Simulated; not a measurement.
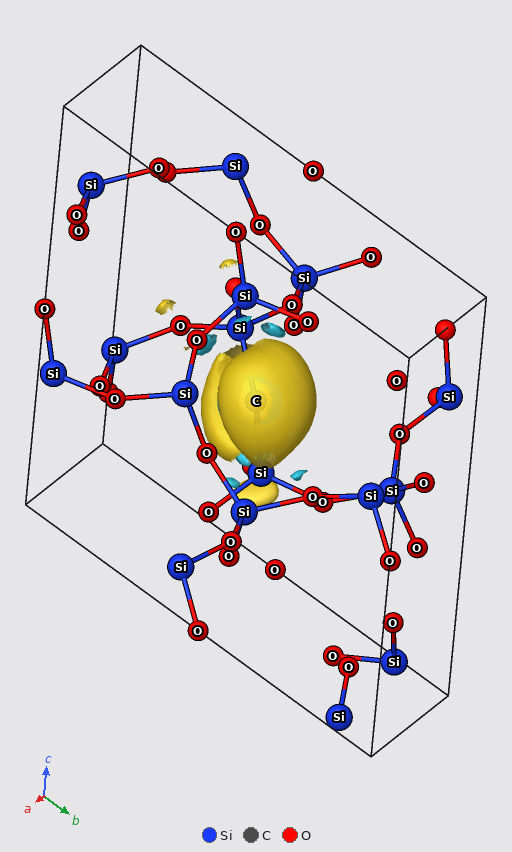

Figure. C on an oxygen site in SiO2 (48-site supercell, charge −1 at the neutral defect's positions). Change of density from the neutral defect, for each electron added, positive where density is gained: yellow surfaces at +0.02 and cyan ones at −0.02 1/Å³, in the supercell (defect at the centre) seen slightly off an axis (the regions close to the nuclei are left out). Cores are masked to 0.8 Å (Si), 0.6 Å (C) and 0.6 Å (O).

Host space group P4_12_12; k mesh 2×2×2, Gaussian smearing of 0.05 eV; spin-polarised; the charge is compensated by a uniform background, with no correction for the cell's size. The defect started at one place with small seeded moments; other sites and spin states weren't tried.

Computed with DFT PBE, scalar-relativistic, plane waves, PAW.

Core electrons are frozen (PAW), so the fields are smoothed inside the atomic spheres.

Where does the charge come from or go?

The map is the change of the whole density, so it holds the host's screening as well as the carrier: about 65 % of it stands above the even share that like atoms far from the site hold, and about 50 % lies on the three atoms within 2.2 Å of the site, out of 48. The largest shares are on the C atom at the site (50 %).
- Shares are sums over atomic cells sized by the Bader volumes.
- The moment goes from 2.0 to 1.0 μB.
- The moment changes by about one μB, so the electron added is of one spin; this alone doesn't say whether it belongs to the defect or to a host band.

Time and hardware: 4 timed runs behind this (inputs of 48 atoms) took 18 s to 4.4 min of wall time each, on 4 threads of Intel Xeon Platinum 8259CL (Skylake/Cascade Lake). Launch command: `dft run input.yaml --threads 4 --pin off --max-ram 10240MiB --backend cpu --events-out ev --progress --plain --runs-dir out`. The machines were shared, and the program was a development build.
